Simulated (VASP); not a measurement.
# Band structure of SbAs, by element

SbAs in the trigonal space group R3m; a = 4.069 Å and c = 10.474 Å. Calculated in VASP with the PBEsol functional (7 × 7 × 7 k-points). The size of the dots shows how much of each state lies on each element, as shares of the weight projected on atoms.

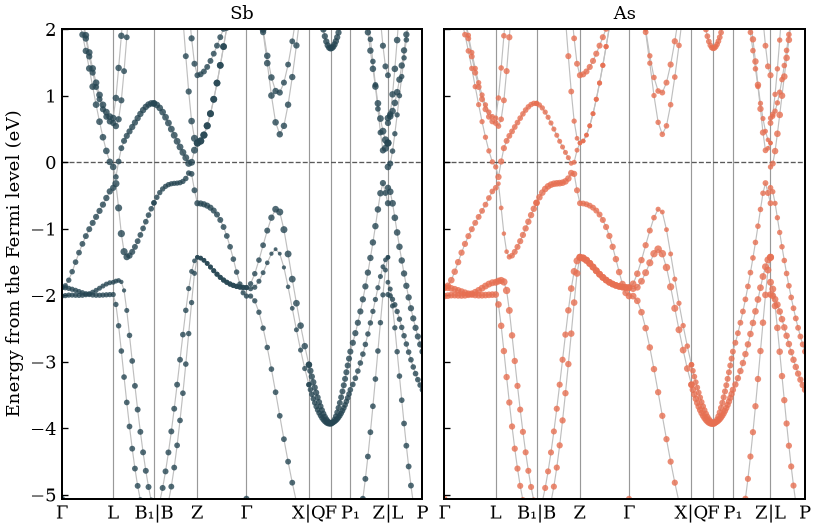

Within 0.3 eV of the Fermi level the states on these lines have 58 % of their weight on Sb and 42 % on As. The run leaves out spin–orbit coupling, which for Sb splits and shifts bands noticeably.

The run (VASP, SCF and bands, PBEsol, SbAs, 2 atoms, k-mesh 7×7×7, cutoff 400 eV) took 46 s on 2 MPI ranks of AMD EPYC 7R43 (Zen 3), shared host.
